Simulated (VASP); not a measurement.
# W₂B: electron bands

W₂B, tetragonal, space group I4/mcm (No. 140), with a = 5.493 Å and c = 4.680 Å. The bands below were computed with LDA in VASP (8 × 8 × 8 k-points). Zero is the Fermi level.

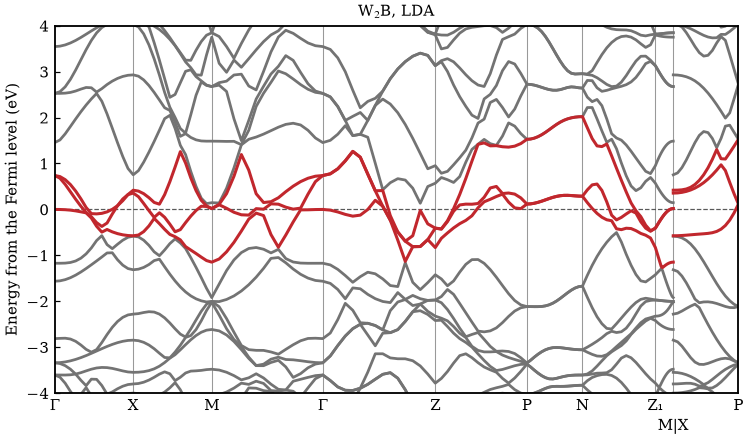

Three bands cross the Fermi level on these lines, so there is no gap. The lowest of them runs from −1.27 eV between Z₁ and M (about 40 % of the way from Z₁) to 0.33 eV between P and Z (about 27 % of the way from P). Another, higher up, runs from −0.81 eV between Z and Γ (about 20 % of the way from Z) to 1.26 eV between Γ and Z (about 27 % of the way from Γ). No spin–orbit coupling is included, which for W changes the bands noticeably.

The run (VASP, SCF and bands, LDA, BW2, 6 atoms, k-mesh 8×8×8, cutoff 420 eV) took 27 s on 4 MPI ranks of Intel Xeon 6975P-C (Granite Rapids), shared host.
